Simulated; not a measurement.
# The crystal structure of Al₂HgTe₄

Al₂HgTe₄, tetragonal, space group I4̄ (No. 82); a = 6.128 Å and c = 11.779 Å. The picture shows the structure after relaxing cell and atoms with PBEsol.

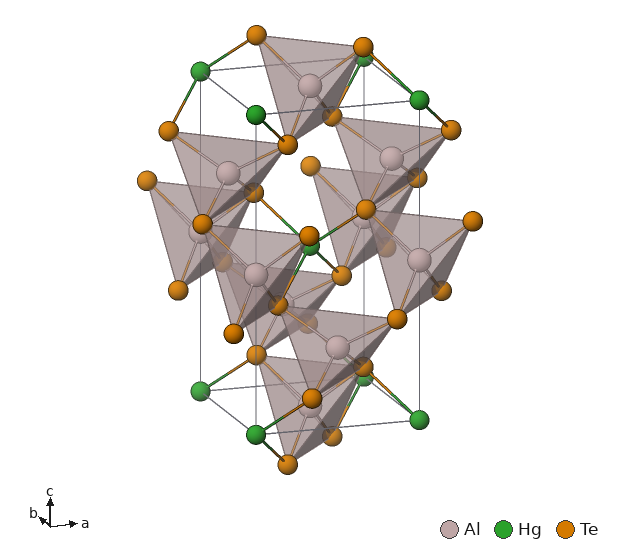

The Al atoms sit inside the shaded polyhedra. The frame is the conventional cell. Atoms beyond the cell are drawn where they complete the neighbours of those inside.

Around each Al lie four Te, at the corners of a distorted tetrahedron, 2.63–2.64 Å away. Around each Hg lie four Te, at the corners of a tetrahedron, 2.82 Å away. The AlTe₄ tetrahedra share corners with one another. No two HgTe₄ tetrahedra have an atom in common. Each Te is bound to two Al and one Hg. The bonds link all atoms into one three-dimensional net.

With 2 formula units in a cell of 442.3 Å³ the density is 5.74 g/cm³. The run says nothing on whether this crystal structure is the stable one.

The run (cell relaxation, PBEsol, Al2HgTe4, 7 atoms, k-mesh 6×6×6, cutoff 420 eV) took 2.2 min on 1 thread of Intel Xeon Platinum 8488C (Sapphire Rapids), shared host.
